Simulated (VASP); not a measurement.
## Workfunction calculation, with input and output: ZrS2 (part 1 of 3)

System: ZrS2 (slab, 6 atoms in the cell).
Method: Kohn-Sham DFT of a periodic cell, vdW-DF, spin-orbit coupling, VASP PAW PBE potentials, recommended, no spin polarisation (VASP 6.6.1).

The structure derives from an entry of the Crystallography Open Database. Some settings of this run were made unusual or wrong on purpose.

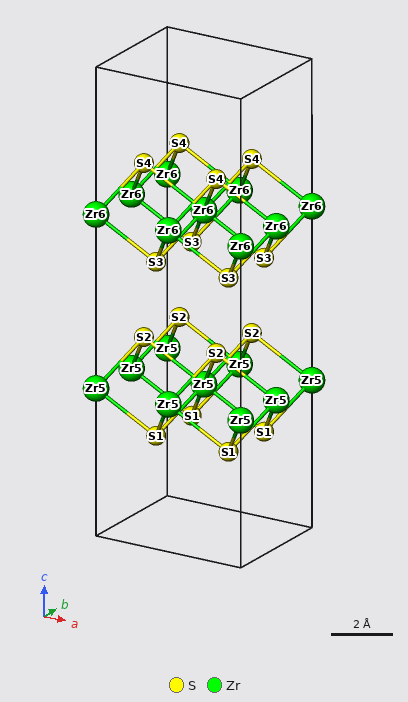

Figure 1. The input geometry (ball-and-stick view of the 2 × 2 repeat of the cell, with the vacuum cut short, seen slightly off an axis; atoms are numbered from 1 in the order of the input). Near neighbours in the crystal (not all of them lie inside the picture): S has 3 Zr at 2.55 Å; Zr has 6 S at 2.55 Å.

INCAR:
```
PREC     = Accurate       # precision mode
ENCUT    = 80             # plane-wave cutoff, eV
EDIFF    = 1E-6           # SCF threshold, eV
ISMEAR   = -1             # smearing method
SIGMA    = 0.1            # smearing width, eV
LREAL    = F              # projectors in reciprocal space
LASPH    = T              # aspherical terms in the spheres
NELM     = 99             # most SCF steps
ALGO     = Normal         # electronic algorithm
ISIF     = 2              # what is computed and relaxed
LWAVE    = F              # write WAVECAR
LCHARG   = T              # write CHGCAR
LNONCOLLINEAR= T              # non-collinear magnetism
MAGMOM   = 0 0 0 0 0 0 0 0 0 0 0 0 0 0 0 0 0 0 # initial moments
LORBIT   = 11             # projections on sites
LSORBIT  = T              # spin-orbit coupling
GGA_COMPAT= F            
LMAXMIX  = 4              # l up to which the mixer works
LDIPOL   = T            
IDIPOL   = 3            
DIPOL    = 0.5 0.5 0.500
GGA      = RE             # functional
LUSE_VDW = T            
AGGAC    = 0.0          
LVHAR    = T            
LVACPOTAV= T
```

KPOINTS:
```
regular mesh
0
Gamma
  6 6 1
```

POSCAR:
```
ZrS2
1.0
    3.6299990405      0.0000000000      0.0000000000
   -1.8149995203      3.1436713849      0.0000000000
    0.0000000000      0.0000000000     23.7656400000
S Zr
4 2
Direct
    0.6666666667      0.3333333334      0.3155816549
    0.3333333333      0.6666666666      0.4382646543
    0.6666666667      0.3333333334      0.5617353457
    0.3333333333      0.6666666666      0.6844183451
    0.0000000000      0.0000000000      0.3769231546
    0.0000000000      0.0000000000      0.6230768454
```

Launch command:
```bash
cat potpaw_PBE.64/S/POTCAR potpaw_PBE.64/Zr_sv/POTCAR > POTCAR
mpirun -np 1 vasp_ncl > vasp.out
```

OSZICAR:
```
N       E                     dE             d eps       ncg     rms          rms(c)
DAV:   1     0.203396124334E+03    0.20340E+03   -0.94849E+03  1160   0.394E+02
DAV:   2     0.556716638471E+01   -0.19783E+03   -0.19161E+03   968   0.182E+02
DAV:   3    -0.818011585326E+01   -0.13747E+02   -0.13675E+02   960   0.477E+01
DAV:   4    -0.843118582653E+01   -0.25107E+00   -0.25051E+00   976   0.620E+00
DAV:   5    -0.843552124877E+01   -0.43354E-02   -0.43346E-02   888   0.744E-01    0.174E+02
DAV:   6     0.313849407175E+02    0.39820E+02   -0.22941E+01   848   0.348E+01    0.110E+02
DAV:   7     0.432667775607E+02    0.11882E+02   -0.57003E+01   832   0.367E+01    0.725E+01
DAV:   8     0.429278152106E+02   -0.33896E+00   -0.31291E+00   928   0.689E+00    0.736E+01
DAV:   9     0.382048441350E+02   -0.47230E+01   -0.82853E+00   936   0.107E+01    0.107E+02
DAV:  10     0.415323214559E+02    0.33275E+01   -0.56916E+01   888   0.323E+01    0.646E+01
DAV:  11     0.404625586187E+02   -0.10698E+01   -0.48697E+01   872   0.322E+01    0.458E+01
DAV:  12     0.304929906317E+02   -0.99696E+01   -0.22348E+01   896   0.195E+01    0.691E+01
DAV:  13     0.287262300870E+02   -0.17668E+01   -0.25251E+00  1016   0.537E+00    0.700E+01
DAV:  14     0.274621865607E+02   -0.12640E+01   -0.15696E-01   928   0.172E+00    0.735E+01
DAV:  15     0.224322789837E+02   -0.50299E+01   -0.12068E+00   888   0.394E+00    0.775E+01
DAV:  16     0.430022544058E+02    0.20570E+02   -0.39462E+01   856   0.250E+01    0.331E+01
DAV:  17     0.450218384253E+02    0.20196E+01   -0.10776E+01   976   0.123E+01    0.274E+01
DAV:  18     0.448402860162E+02   -0.18155E+00   -0.47830E-01   904   0.250E+00    0.265E+01
DAV:  19     0.448280345389E+02   -0.12251E-01   -0.74074E-02   928   0.134E+00    0.182E+01
DAV:  20     0.448527073548E+02    0.24673E-01   -0.67841E-01   864   0.424E+00    0.292E+00
DAV:  21     0.448460259884E+02   -0.66814E-02   -0.18216E-01   944   0.169E+00    0.270E+00
DAV:  22     0.448426946628E+02   -0.33313E-02   -0.30072E-02   832   0.688E-01    0.180E+00
DAV:  23     0.448405236348E+02   -0.21710E-02   -0.21874E-02   872   0.759E-01    0.173E+00
DAV:  24     0.448451999040E+02    0.46763E-02   -0.13772E-02   840   0.600E-01    0.119E+00
DAV:  25     0.448457060158E+02    0.50611E-03   -0.38629E-03   984   0.221E-01    0.333E-01
DAV:  26     0.448459251957E+02    0.21918E-03   -0.53247E-03   832   0.365E-01    0.111E+00
DAV:  27     0.448462438045E+02    0.31861E-03   -0.13018E-03   984   0.137E-01    0.111E+00
DAV:  28     0.448474872239E+02    0.12434E-02   -0.13836E-03   832   0.185E-01    0.678E-01
DAV:  29     0.448470566602E+02   -0.43056E-03   -0.38804E-03   888   0.311E-01    0.229E-01
DAV:  30     0.448468061275E+02   -0.25053E-03   -0.69152E-04   976   0.112E-01    0.167E-01
DAV:  31     0.448466872568E+02   -0.11887E-03   -0.15380E-04   960   0.631E-02    0.232E-01
DAV:  32     0.448468213198E+02    0.13406E-03   -0.12177E-04   832   0.564E-02    0.137E-01
DAV:  33     0.448468034564E+02   -0.17863E-04   -0.31158E-05   832   0.288E-02    0.201E-01
DAV:  34     0.448468103492E+02    0.68928E-05   -0.17823E-06   696   0.702E-03    0.157E-01
DAV:  35     0.448468459797E+02    0.35630E-04   -0.56952E-05   824   0.390E-02    0.398E-02
DAV:  36     0.448468686097E+02    0.22630E-04   -0.18464E-05   992   0.194E-02    0.231E-02
DAV:  37     0.448468846108E+02    0.16001E-04   -0.25466E-06   720   0.821E-03    0.110E-02
DAV:  38     0.448468914876E+02    0.68768E-05   -0.87037E-07   512   0.502E-03    0.589E-03
DAV:  39     0.448468945616E+02    0.30740E-05   -0.31302E-07   424   0.243E-03    0.708E-03
DAV:  40     0.448468958243E+02    0.12627E-05   -0.68105E-08   392   0.114E-03    0.293E-03
DAV:  41     0.448468955963E+02   -0.22803E-06   -0.22764E-08   392   0.720E-04
   1 F= 0.44846896E+02 E0= 0.44848000E+02  d E =-.220868E-02  mag=    -0.0000     0.0000    -0.0000
```

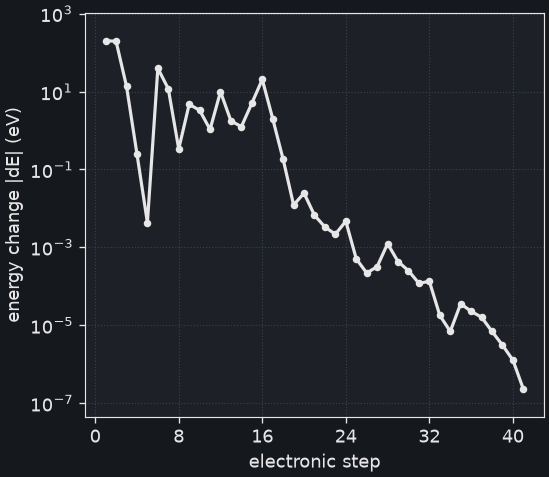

Figure 2. Convergence of the self-consistent field: energy change |dE| against the electronic step. It takes 41 electronic steps. The density is held fixed in the first few steps, and dE rises again when its update begins.

Parts of OUTCAR:
```
PREC = Accurate
   ENCUT = 80
   EDIFF = 1E-6
   ISMEAR = -1
   LREAL = F
   LASPH = T
   NELM = 99
   ISIF = 2
   LNONCOLLINEAR = T
   LORBIT = 11
   LSORBIT = T
   GGA = RE

 ion  position               nearest neighbor table
   1  0.667  0.333  0.316-   5 2.55   5 2.55   5 2.55
   2  0.333  0.667  0.438-   5 2.55   5 2.55   5 2.55
   3  0.667  0.333  0.562-   6 2.55   6 2.55   6 2.55
   4  0.333  0.667  0.684-   6 2.55   6 2.55   6 2.55
   5  0.000  0.000  0.377-   2 2.55   1 2.55   1 2.55   2 2.55   1 2.55   2 2.55
   6  0.000  0.000  0.623-   4 2.55   3 2.55   3 2.55   4 2.55   3 2.55   4 2.55

  LATTYP: Found a hexagonal cell.
 ALAT       =     3.6299990405
 C/A-ratio  =     6.5470099950

  Lattice vectors:

 A1 = (   3.6299990405,   0.0000000000,   0.0000000000)
 A2 = (  -1.8149995203,   3.1436713849,   0.0000000000)
 A3 = (   0.0000000000,   0.0000000000,  23.7656400000)

Analysis of symmetry for initial positions (statically):
=====================================================================
 Subroutine PRICEL returns:
 Original cell was already a primitive cell.

 Routine SETGRP: Setting up the symmetry group for a
 hexagonal supercell.

 Subroutine GETGRP returns: Found 12 space group operations
 (whereof 12 operations were pure point group operations)
 out of a pool of 24 trial point group operations.

The static configuration has the point symmetry D_3d.

Analysis of symmetry for dynamics (positions and initial velocities):
=====================================================================
 Subroutine PRICEL returns:
 Original cell was already a primitive cell.

 Routine SETGRP: Setting up the symmetry group for a
 hexagonal supercell.

 Subroutine GETGRP returns: Found 12 space group operations
 (whereof 12 operations were pure point group operations)
 out of a pool of 24 trial point group operations.

The dynamic configuration has the point symmetry D_3d.

Analysis of structural, dynamic, and magnetic symmetry:
=====================================================================
 Subroutine PRICEL returns:
 Original cell was already a primitive cell.

 Routine SETGRP: Setting up the symmetry group for a
 hexagonal supercell.

 Subroutine GETGRP returns: Found 12 space group operations
 (whereof 12 operations were pure point group operations)
 out of a pool of 24 trial point group operations.

The overall configuration has the point symmetry D_3d.

 Subroutine INISYM returns: Found 12 space group operations
 (whereof 12 operations are pure point group operations),
 and found     1 'primitive' translations

----------------------------------------------------------------------------------------

                                     Primitive cell

  volume of cell :     271.2022

  direct lattice vectors                    reciprocal lattice vectors
     3.629999040  0.000000000  0.000000000     0.275482166  0.159049703  0.000000000
    -1.814999520  3.143671385  0.000000000     0.000000000  0.318099406  0.000000000
     0.000000000  0.000000000 23.765640000     0.000000000  0.000000000  0.042077554

  length of vectors
     3.629999040  3.629999041 23.765640000     0.318099406  0.318099406  0.042077554

  position of ions in fractional coordinates (direct lattice)
     0.666666667  0.333333333  0.315581655
     0.333333333  0.666666667  0.438264654
     0.666666667  0.333333333  0.561735346
     0.333333333  0.666666667  0.684418345
     0.000000000  0.000000000  0.376923155
     0.000000000  0.000000000  0.623076845

  ion indices of the primitive-cell ions
   primitive index   ion index
                 1           1
                 2           2
                 3           3
                 4           4
                 5           5
                 6           6

----------------------------------------------------------------------------------------

 KPOINTS: regular mesh

Automatic generation of k-mesh.
 Grid dimensions read from file:
 generate k-points for:    6    6    1

 Generating k-lattice:

  Cartesian coordinates                     Fractional coordinates (reciprocal lattice)
     0.045913694  0.026508284  0.000000000     0.166666667 -0.000000000  0.000000000
     0.000000000  0.053016568  0.000000000     0.000000000  0.166666667  0.000000000
     0.000000000  0.000000000  0.042077554     0.000000000  0.000000000  1.000000000

  Length of vectors
     0.053016568  0.053016568  0.042077554

  Shift w.r.t. Gamma in fractional coordinates (k-lattice)
     0.000000000  0.000000000  0.000000000

 Subroutine IBZKPT returns following result:
 ===========================================

 Found      7 irreducible k-points:

 Following reciprocal coordinates:
            Coordinates               Weight
  0.000000  0.000000  0.000000      1.000000
  0.166667  0.000000  0.000000      6.000000
  0.333333  0.000000  0.000000      6.000000
  0.500000 -0.000000  0.000000      3.000000
  0.166667  0.166667  0.000000      6.000000
  0.333333  0.166667  0.000000     12.000000
  0.333333  0.333333  0.000000      2.000000
   k-points           NKPTS =      7   k-points in BZ     NKDIM =      7   number of bands    NBANDS=     56
   number of dos      NEDOS =    301   number of ions     NIONS =      6
   total plane-waves  NPLWV =  10080
   dimension x,y,z NGX =    12 NGY =   12 NGZ =   70
   dimension x,y,z NGXF=    24 NGYF=   24 NGZF=  140
   ions per type =               4   2
   NGX,Y,Z   is equivalent  to a cutoff of   5.50,  5.50,  4.90 a.u.
   NGXF,Y,Z  is equivalent  to a cutoff of  10.99, 10.99,  9.79 a.u.
 SYSTEM =  unknown system
   PREC   = accura    normal or accurate (medium, high low for compatibility)
   ISTART =      0    job   : 0-new  1-cont  2-samecut
   ICHARG =      2    charge: 1-file 2-atom 10-const
   ISPIN  =      1    spin polarized calculation?
   LNONCOLLINEAR =      T non collinear calculations
   LSORBIT =      T    spin-orbit coupling
   LASPH  =      T    aspherical Exc in radial PAW
   ENCUT  =   80.0 eV   5.88 Ry    2.42 a.u.   2.65  2.65 17.33*2*pi/ulx,y,z
   NELM   =     99;   NELMIN=  2; NELMDL= -5     # of ELM steps
   EDIFF  = 0.1E-05   stopping-criterion for ELM
   LREAL  =      F    real-space projection
   EDIFFG = 0.1E-04   stopping-criterion for IOM
   NSW    =      0    number of steps for IOM
   IBRION =     -1    ionic relax: 0-MD 1-quasi-New 2-CG
   NFREE  =      0    steps in history (QN), initial steepest desc. (CG)
   ISIF   =      2    stress and relaxation
   ISYM   =      2    0-nonsym 1-usesym 2-fastsym
   POTIM  = 0.5000    time-step for ionic-motion
   TEBEG  =    0.0;   TEEND  =   0.0 temperature during run
   PSTRESS=    0.0 pullay stress
   NELECT =      48.0000    total number of electrons
   NUPDOWN=      -1.0000    fix difference up-down
   EMIN   =  10.00;   EMAX   =-10.00  energy-range for DOS
   EFERMI =   0.00;   METHOD = LEGACY
   ISMEAR =    -1;   SIGMA  =   0.10  broadening in eV -4-tet -1-fermi 0-gaus
   EFERMI_NEDOS =   21; number of points for ismear=-14 and -15
   IALGO  =     38    algorithm
   IMIX   =      4    mixing-type and parameters
     AMIX     =   0.40;   BMIX     =  1.00
     AMIX_MAG =   1.60;   BMIX_MAG =  1.00
  volume/ion in A,a.u.               =      45.20       305.03
  Fermi-wavevector in a.u.,A,eV,Ry     =   0.919159  1.736959 11.494938  0.844854
  Thomas-Fermi vector in A             =   2.044322
   LORBIT       =     11    0 simple, 1 ext, 2 COOP (PROOUT), +10 PAW based schemes
   GGA     = RE    functional components
   LHFCALC =     F    Hartree Fock is set to
   AEXX    =    0.0000 exact exchange contribution
   IVDW_NL    =     1    kernel type
   BPARAM     = 6.3000
   IVDW    =     0    specifies the selected vdW correction
   LEPSILON=     F    determine dielectric tensor
   LRPA    =     F    only Hartree local field effects (RPA)
  energy-cutoff  :       80.00
```

Cost: the VASP run behind this took 68 s of wall time on one MPI rank of Intel Xeon 6975P-C (Granite Rapids). The host was shared, so the time is rough.
